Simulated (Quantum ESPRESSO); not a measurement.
# ZrO2 (Cubic zirconia): modes at Γ and the response to a field, part 2 of 2

Which modes does ZrO2 (Cubic zirconia) have at the zone centre?

Quantum ESPRESSO 7.5; DFT LDA, scalar-relativistic, plane waves, PseudoDojo norm-conserving pseudopotentials.

So far. Step 2 (A probe with smearing): A gap of 3.3 eV opens on this mesh, so the crystal is taken as an insulator; the start stands at -7.0 GPa. Step 4 (Ground state): The cell stands at 0.0030 GPa, close enough for phonons. The relaxed cell has a = 5.024 Å (conventional setting).

The database entry behind the starting cell differs from later determinations by our own check (about 0.5 % short), so it need not match the best structure at ambient conditions.

### Step 5. Zone-centre response

At q = 0 one unit cell holds all displacements; symmetry groups them into irreducible representations that are solved one by one. The response to a field gives ε∞ and the Born charges, which polar modes need.

ph.in reads:

```
phonons
&INPUTPH
  prefix = 'x'
  outdir = './tmp'
  fildyn = 'g.dyn'
  tr2_ph = 1.0d-18
  epsil  = .true.
/
0.000000000000 0.000000000000 0.000000000000
```

Started as:

```bash
$ OMP_NUM_THREADS=1 mpirun -n 4 ph.x -nk 4 -in ph.in > ph.out
```

The program printed:

```text
[banners, grids, parts of the stress and lines that vanish by symmetry left out]
[banner, memory and clock lines left out]
Program PHONON v.7.5

     ./tmp/x.save/

     IMPORTANT: XC functional enforced from input :
     Exchange-correlation= PW
                           (   1   4   0   0   0   0   0)
     Any further DFT definition will be discarded
     Please, verify this is what you really want

     G-vector sticks info

     Reading collected, re-writing distributed wavefunctions in ./tmp/

     Number and degeneracy of irreps per q-point
       N         xq(1)         xq(2)         xq(3)   N irreps
       1   0.000000000   0.000000000   0.000000000       3
        3   3   3

     Calculation of q =    0.0000000   0.0000000   0.0000000

     phonons

     bravais-lattice index     =            0
     lattice parameter (alat)  =       6.7137  a.u.
     unit-cell volume          =     213.9763 (a.u.)^3
     number of atoms/cell      =            3
     number of atomic types    =            2
     kinetic-energy cut-off    =      92.0000  Ry
     charge density cut-off    =     368.0000  Ry
     convergence threshold     =      1.0E-18
     beta                      =       0.7000
     number of iterations used =            4
     Exchange-correlation= PW
                           (   1   4   0   0   0   0   0)

     celldm(1)=    6.71367  celldm(2)=    0.00000  celldm(3)=    0.00000
     celldm(4)=    0.00000  celldm(5)=    0.00000  celldm(6)=    0.00000

     crystal axes: (cart. coord. in units of alat)
               a(1) = ( -0.7071  0.0000  0.7071 )
               a(2) = (  0.0000  0.7071  0.7071 )
               a(3) = ( -0.7071  0.7071  0.0000 )

     reciprocal axes: (cart. coord. in units 2 pi/alat)
               b(1) = ( -0.7071 -0.7071  0.7071 )
               b(2) = (  0.7071  0.7071  0.7071 )
               b(3) = ( -0.7071  0.7071 -0.7071 )

     Atoms inside the unit cell:

     Cartesian axes

     site n.  atom      mass           positions (alat units)
        1  Zr     91.2240   tau(    1) = (    0.00000    0.00000    0.00000  )
        2  O      15.9990   tau(    2) = (   -1.06066    1.06066    1.06066  )
        3  O      15.9990   tau(    3) = (   -0.35355    0.35355    0.35355  )

     Computing dynamical matrix for
                    q = (   0.0000000   0.0000000   0.0000000 )

     49 Sym.Ops. (with q -> -q+G )

     G cutoff =  420.1541  (  25605 G-vectors)     FFT grid: ( 45, 45, 45)
     number of k points=    29
                       cart. coord. in units 2pi/alat
        k(    1) = (   0.0000000   0.0000000   0.0000000), wk =   0.0039062
        k(    2) = (  -0.0883883   0.0883883  -0.0883883), wk =   0.0312500
        k(    3) = (  -0.1767767   0.1767767  -0.1767767), wk =   0.0312500
        [... further k-points left out ...]

     PseudoPot. # 1 for Zr read from file:
     ./pseudo/Zr.upf
     Pseudo is Norm-conserving + core correction, Zval = 12.0
     Using radial grid of 1584 points,  6 beta functions with:
                l(1) =   0
                l(2) =   0
                l(3) =   1
                l(4) =   1
                l(5) =   2
                l(6) =   2

     PseudoPot. # 2 for O  read from file:
     ./pseudo/O.upf
     Pseudo is Norm-conserving + core correction, Zval =  6.0
     Using radial grid of  926 points,  5 beta functions with:
                l(1) =   0
                l(2) =   0
                l(3) =   1
                l(4) =   1
                l(5) =   2

     Mode symmetry, O_h (m-3m)  point group:

     Electric field:
     Dielectric constant
     Born effective charges as d Force / d E

     Atomic displacements:
     There are    3 irreducible representations

     Representation     1      3 modes -  To be done

     Representation     2      3 modes -  To be done

     Representation     3      3 modes -  To be done

     Alpha used in Ewald sum =   2.8000

     Electric Fields Calculation

      iter #   1   av.it.:   7.6
      thresh= 1.000E-02 alpha_mix =  0.700 |ddv_scf|^2 =  2.471E-08

      iter #   2   av.it.:  14.1
      thresh= 1.572E-05 alpha_mix =  0.700 |ddv_scf|^2 =  1.171E-09

      iter #   3   av.it.:  14.1
      thresh= 3.422E-06 alpha_mix =  0.700 |ddv_scf|^2 =  5.134E-11

      iter #   4   av.it.:  14.2
      thresh= 7.165E-07 alpha_mix =  0.700 |ddv_scf|^2 =  9.748E-13

      iter #   5   av.it.:  14.1
      thresh= 9.873E-08 alpha_mix =  0.700 |ddv_scf|^2 =  2.895E-14

      iter #   6   av.it.:  13.8
      thresh= 1.702E-08 alpha_mix =  0.700 |ddv_scf|^2 =  4.124E-17

      iter #   7   av.it.:  14.2
      thresh= 6.422E-10 alpha_mix =  0.700 |ddv_scf|^2 =  2.087E-18

      iter #   8   av.it.:  14.7
      thresh= 1.445E-10 alpha_mix =  0.700 |ddv_scf|^2 =  7.775E-21

     End of electric fields calculation

          Dielectric constant in cartesian axis

          (       5.770393066       0.000000000       0.000000000 )
          (       0.000000000       5.770393066      -0.000000000 )
          (       0.000000000      -0.000000000       5.770393066 )

          Effective charges (d Force / dE) in cartesian axis without acoustic sum rule applied (asr)

           atom    1  Zr    Mean Z*:        5.74221
      Ex  (        5.74221       -0.00000       -0.00000 )
      Ey  (       -0.00000        5.74221        0.00000 )
      Ez  (       -0.00000       -0.00000        5.74221 )
           atom    2  O     Mean Z*:       -2.87095
      Ex  (       -2.87095        0.00000       -0.00000 )
      Ey  (        0.00000       -2.87095       -0.00000 )
      Ez  (        0.00000       -0.00000       -2.87095 )
           atom    3  O     Mean Z*:       -2.87095
      Ex  (       -2.87095        0.00000        0.00000 )
      Ey  (        0.00000       -2.87095        0.00000 )
      Ez  (        0.00000        0.00000       -2.87095 )

          Effective charges Sum: Mean:        0.00031
              0.00031        0.00000        0.00000
              0.00000        0.00031        0.00000
              0.00000        0.00000        0.00031

          Effective charges (d Force / dE) in cartesian axis with asr applied:
           atom    1  Zr    Mean Z*:        5.74211
      E*x (        5.74211       -0.00000       -0.00000 )
      E*y (       -0.00000        5.74211        0.00000 )
      E*z (       -0.00000       -0.00000        5.74211 )
           atom    2  O     Mean Z*:       -2.87105
      E*x (       -2.87105        0.00000       -0.00000 )
      E*y (       -0.00000       -2.87105       -0.00000 )
      E*z (       -0.00000       -0.00000       -2.87105 )
           atom    3  O     Mean Z*:       -2.87105
      E*x (       -2.87105        0.00000        0.00000 )
      E*y (        0.00000       -2.87105        0.00000 )
      E*z (        0.00000        0.00000       -2.87105 )

     Representation #   1 modes #   1   2   3

     Self-consistent Calculation

      iter #   1   av.it.:   8.2
      thresh= 1.000E-02 alpha_mix =  0.700 |ddv_scf|^2 =  7.664E-07

      iter #   2   av.it.:  14.3
      thresh= 8.754E-05 alpha_mix =  0.700 |ddv_scf|^2 =  2.536E-08

      iter #   3   av.it.:  14.1
      thresh= 1.593E-05 alpha_mix =  0.700 |ddv_scf|^2 =  4.217E-11

      iter #   4   av.it.:  14.3
      thresh= 6.494E-07 alpha_mix =  0.700 |ddv_scf|^2 =  4.131E-13

      iter #   5   av.it.:  14.0
      thresh= 6.427E-08 alpha_mix =  0.700 |ddv_scf|^2 =  3.371E-15

      iter #   6   av.it.:  14.4
      thresh= 5.806E-09 alpha_mix =  0.700 |ddv_scf|^2 =  1.400E-17

[...]
End of self-consistent calculation

     Convergence has been achieved

     Representation #   2 modes #   4   5   6

     Self-consistent Calculation

[...]
End of self-consistent calculation

     Convergence has been achieved

     Representation #   3 modes #   7   8   9

     Self-consistent Calculation

[...]
iter #   2   av.it.:  14.4
      thresh= 9.012E-05 alpha_mix =  0.700 |ddv_scf|^2 =  6.455E-08

      iter #   3   av.it.:  14.2
      thresh= 2.541E-05 alpha_mix =  0.700 |ddv_scf|^2 =  4.537E-10

      iter #   4   av.it.:  13.9
      thresh= 2.130E-06 alpha_mix =  0.700 |ddv_scf|^2 =  1.912E-12

      iter #   5   av.it.:  14.2
      thresh= 1.383E-07 alpha_mix =  0.700 |ddv_scf|^2 =  1.091E-14

      iter #   6   av.it.:  14.5
      thresh= 1.045E-08 alpha_mix =  0.700 |ddv_scf|^2 =  1.227E-16

      iter #   7   av.it.:  14.4
      thresh= 1.108E-09 alpha_mix =  0.700 |ddv_scf|^2 =  2.805E-18

      iter #   8   av.it.:  14.6
      thresh= 1.675E-10 alpha_mix =  0.700 |ddv_scf|^2 =  3.357E-20

     End of self-consistent calculation

     Convergence has been achieved

     Number of q in the star =    1
     List of q in the star:
          1   0.000000000   0.000000000   0.000000000

          Dielectric constant in cartesian axis

          (       5.770393066       0.000000000       0.000000000 )
          (       0.000000000       5.770393066      -0.000000000 )
          (       0.000000000      -0.000000000       5.770393066 )

          Effective charges (d Force / dE) in cartesian axis without acoustic sum rule applied (asr)

           atom    1  Zr    Mean Z*:        5.74221
      Ex  (        5.74221       -0.00000       -0.00000 )
      Ey  (       -0.00000        5.74221        0.00000 )
      Ez  (       -0.00000       -0.00000        5.74221 )
           atom    2  O     Mean Z*:       -2.87095
      Ex  (       -2.87095        0.00000       -0.00000 )
      Ey  (        0.00000       -2.87095       -0.00000 )
      Ez  (        0.00000       -0.00000       -2.87095 )
           atom    3  O     Mean Z*:       -2.87095
      Ex  (       -2.87095        0.00000        0.00000 )
      Ey  (        0.00000       -2.87095        0.00000 )
      Ez  (        0.00000        0.00000       -2.87095 )

          Effective charges Sum: Mean:        0.00031
              0.00031        0.00000        0.00000
              0.00000        0.00031        0.00000
              0.00000        0.00000        0.00031

          Effective charges (d Force / dE) in cartesian axis with asr applied:
           atom    1  Zr    Mean Z*:        5.74211
      E*x (        5.74211       -0.00000       -0.00000 )
      E*y (       -0.00000        5.74211        0.00000 )
      E*z (       -0.00000       -0.00000        5.74211 )
           atom    2  O     Mean Z*:       -2.87105
      E*x (       -2.87105        0.00000       -0.00000 )
      E*y (       -0.00000       -2.87105       -0.00000 )
      E*z (       -0.00000       -0.00000       -2.87105 )
           atom    3  O     Mean Z*:       -2.87105
      E*x (       -2.87105        0.00000        0.00000 )
      E*y (        0.00000       -2.87105        0.00000 )
      E*z (        0.00000        0.00000       -2.87105 )

     Diagonalizing the dynamical matrix

     q = (    0.000000000   0.000000000   0.000000000 )

 **************************************************************************
     freq (    1) =       0.034659 [THz] =       1.156115 [cm-1]
     freq (    2) =       0.034659 [THz] =       1.156115 [cm-1]
     freq (    3) =       0.034659 [THz] =       1.156115 [cm-1]
     freq (    4) =       7.944276 [THz] =     264.992508 [cm-1]
     freq (    5) =       7.944276 [THz] =     264.992508 [cm-1]
     freq (    6) =       7.944276 [THz] =     264.992508 [cm-1]
     freq (    7) =      17.471812 [THz] =     582.796900 [cm-1]
     freq (    8) =      17.471812 [THz] =     582.796900 [cm-1]
     freq (    9) =      17.471812 [THz] =     582.796900 [cm-1]
 **************************************************************************

     Mode symmetry, O_h (m-3m)  point group:

     freq (   1-   3) =          1.2  [cm-1]   --> T_1u G_15  G_4- I
     freq (   4-   6) =        265.0  [cm-1]   --> T_1u G_15  G_4- I
     freq (   7-   9) =        582.8  [cm-1]   --> T_2g G_25' G_5+ R
```

Wall time 9 min (4 MPI ranks of Arm Neoverse N1, shared host).

Numbers from this step:

```
miss of the charge sum rule                                       : 3.10e-4 e
largest acoustic frequency at the zone centre before the sum rule : 1.16 cm⁻¹
highest optical zone-centre mode (no LO-TO term)                  : 582.8 cm⁻¹
lowest optical zone-centre mode                                   : 265.0 cm⁻¹
mean high-frequency dielectric constant                           : 5.770
largest Born charge in size (third of the trace)                  : 5.742 e
```

Born charge (rows field, columns displacement), before the sum rule (e), principal values of the symmetric part by kind of site:

```
atom  atoms with these values    low  middle   high   mean
 Zr1                        1   5.74    5.74   5.74   5.74
  O2                        2  -2.87   -2.87  -2.87  -2.87
```

In full for O2:

```
-2.87  0.00  0.00
 0.00 -2.87  0.00
 0.00  0.00 -2.87
```

High-frequency dielectric tensor:

```
5.77 0.00 0.00
0.00 5.77 0.00
0.00 0.00 5.77
```

The acoustic modes at Γ come out as far as 1.2 cm⁻¹ from zero, where they should vanish, a small numerical error; the Born charges miss their sum rule by 3.1e-4 e, which is good.

### Step 6. Zone-centre analysis

A rigid shift of the crystal must cost nothing, but grids and finite bases break this; the acoustic sum rule is imposed before the matrix is diagonalised again. With Born charges the intensities follow, and the static dielectric tensor.

dynmat.in reads:

```
&INPUT
  fildyn = 'g.dyn'
  asr    = 'simple'
  fileig = 'dynmat.eig'
  lperm  = .true.
/
```

Started as:

```bash
$ dynmat.x -in dynmat.in > dynmat.out
```

The program printed:

```text
[banner, memory and clock lines left out]
Program DYNMAT v.7.5

     Reading Dynamical Matrix from file g.dyn
     ...Force constants read
     ...epsilon and Z* read
     A direction for q was not specified:TO-LO splitting will be absent

     Polarizability (A^3 units)
     multiply by 0.386081 for Clausius-Mossotti correction
        12.036867    0.000000    0.000000
         0.000000   12.036867   -0.000000
         0.000000   -0.000000   12.036867

     IR activities are in (D/A)^2/amu units

# mode   [cm-1]    [THz]      IR
    1     -0.00   -0.0000    0.0000
    2      0.00    0.0000    0.0000
    3      0.00    0.0000    0.0000
    4    264.98    7.9440   32.1120
    5    264.98    7.9440   32.1120
    6    264.98    7.9440   32.1120
    7    582.79   17.4716    0.0000
    8    582.79   17.4716    0.0000
    9    582.79   17.4716    0.0000

Electronic dielectric permittivity tensor (relative, adimensional)
         5.770393    0.000000    0.000000
         0.000000    5.770393   -0.000000
         0.000000   -0.000000    5.770393

 ... with zone-center polar mode contributions
        36.532702    0.000000   -0.000000
         0.000000   36.532702   -0.000000
        -0.000000   -0.000000   36.532702

[end of the log left out, with the tail of the file of modes that dynmat.x writes under the same name]
```

The job ended after 0.48 s (1 thread).

Read from the output:

```
mean static dielectric constant : 36.53
```

Unit eigenvectors of the mass-weighted matrix after the sum rule; no LO-TO term. Modes at Γ, with each element's share of the kinetic energy:

```
mode  frequency (cm⁻¹)  symmetry  Zr %  O %
   1               0.0  acoustic    74   26
   2               0.0  acoustic    74   26
   3               0.0  acoustic    74   26
   4             265.0       T1u    26   74
   5             265.0       T1u    26   74
   6             265.0       T1u    26   74
   7             582.8       T2g     0  100
   8             582.8       T2g     0  100
   9             582.8       T2g     0  100
```

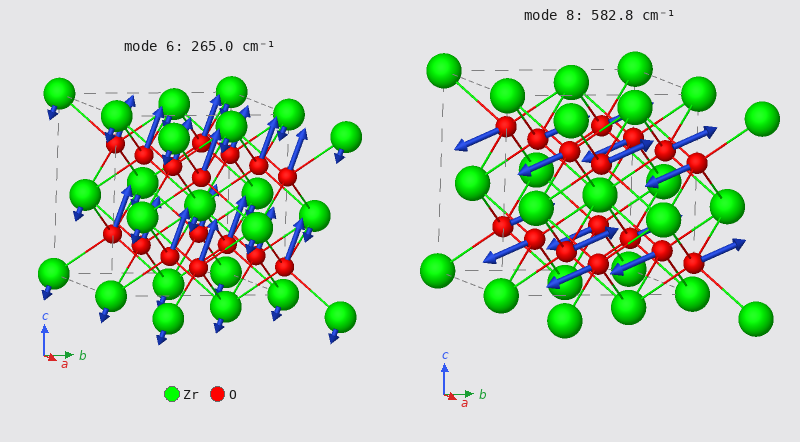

Displacement patterns of modes 6 and 8 at Γ; arrows are exaggerated. 2×1×1 conventional cells are drawn. Some periodic images of atoms are drawn too.

Degenerate modes summed, no LO-TO term. Infrared lines, with heights relative to the strongest:

```
position (cm⁻¹)  lines merged  label  IR intensity, relative
            265             3    T1u                     100
            583             3    T2g                     0.0
```

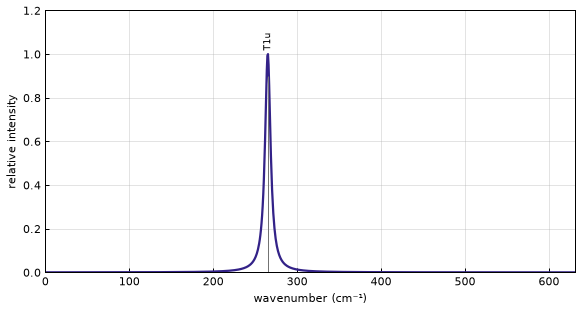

The infrared spectrum, broadened with Lorentzians of width 8 cm⁻¹; bars mark the lines.

Static dielectric tensor (ions relaxed, fixed cell):

```
36.53  0.00  0.00
 0.00 36.53  0.00
 0.00  0.00 36.53
```

The rule moves no optical mode by more than 0.1 cm⁻¹.

### Step 7. The LO-TO splitting (1 0 0)

A longitudinal polar mode sets up a macroscopic field that stiffens it; the term hangs on the direction from which q goes to zero.

dynmat.in reads:

```
&INPUT
  fildyn = 'g.dyn'
  asr    = 'simple'
  fileig = 'dynmat.eig'
  q(1)   = 1.0
  q(2)   = 0.0
  q(3)   = 0.0
/
```

Started as:

```bash
$ dynmat.x -in dynmat.in > dynmat.out
```

The program printed:

```text
[banner, memory and clock lines left out]
Program DYNMAT v.7.5

     Reading Dynamical Matrix from file g.dyn
     ...Force constants read
     ...epsilon and Z* read

     Polarizability (A^3 units)
     multiply by 0.386081 for Clausius-Mossotti correction
        12.036867    0.000000    0.000000
         0.000000   12.036867   -0.000000
         0.000000   -0.000000   12.036867

     IR activities are in (D/A)^2/amu units

# mode   [cm-1]    [THz]      IR
    1      0.00    0.0000    0.0000
    2      0.00    0.0000    0.0000
    3      0.00    0.0000    0.0000
    4    264.98    7.9440   32.1120
    5    264.98    7.9440   32.1120
    6    582.79   17.4716    0.0000
    7    582.79   17.4716    0.0000
    8    582.79   17.4716    0.0000
    9    666.74   19.9883   32.1120

[end of the log left out, with the tail of the file of modes that dynmat.x writes under the same name]
```

Elapsed: 0.48 s, on 1 thread.

This step gave:

```
highest mode moved by the LO-TO term : 666.7 cm⁻¹
```

Zone-centre frequencies as printed; negative means imaginary. Modes:

```
mode  frequency (cm⁻¹)
   1                 0
   2                 0
   3                 0
   4               265
   5               265
   6             582.8
   7             582.8
   8             582.8
   9             666.7
```

The field moves one mode, from 265 to 667 cm⁻¹; the others stay.

### Step 8. What came out

```json
{
  "space group after relaxation": "Fm-3m",
  "volume per atom": "10.6 Å³",
  "gap on the k-mesh": "3.36 eV",
  "highest optical zone-centre mode (no LO-TO term)": "582.8 cm⁻¹",
  "lowest optical zone-centre mode": "265.0 cm⁻¹",
  "highest mode moved by the LO-TO term": "666.7 cm⁻¹",
  "mean high-frequency dielectric constant": "5.77",
  "largest Born charge in size (third of the trace)": "5.74 e",
  "mean static dielectric constant": "36.5",
  "imaginary optical modes at the zone centre (no q mesh in this session)": "none"
}
```

What this shows: At the LDA level the optical modes of ZrO2 (Cubic zirconia) at the zone centre (no LO-TO term) run from 265 to 583 cm⁻¹. Along the directions run, the highest mode that the macroscopic field moves lies at 667 cm⁻¹. Lattice motion raises the mean dielectric constant from 5.770 to 36.53. The Born charge of Zr is 5.742 e against a formal charge of +4: displacements drive charge along the bonds, a mark of mixed ionic and covalent bonding and of large LO-TO splittings. Of the 6 optical modes, 3 are infrared active alone and 3 are Raman active alone; inversion symmetry keeps the two sets apart. These are harmonic frequencies at zero temperature: anharmonic shifts and linewidths and thermal expansion are left out.

[Host names and launcher messages were left out of these logs when they were recorded.]

[Logs are printed without paths, hosts, clocks, repeated set-up lines and the standing remarks that a program may print on its own settings, such as how far it seeks lower states.]

[Hosts, paths, dates, database ids (printed as entryN), source tags and the programs' standing remarks are cut or masked in the printed files.]
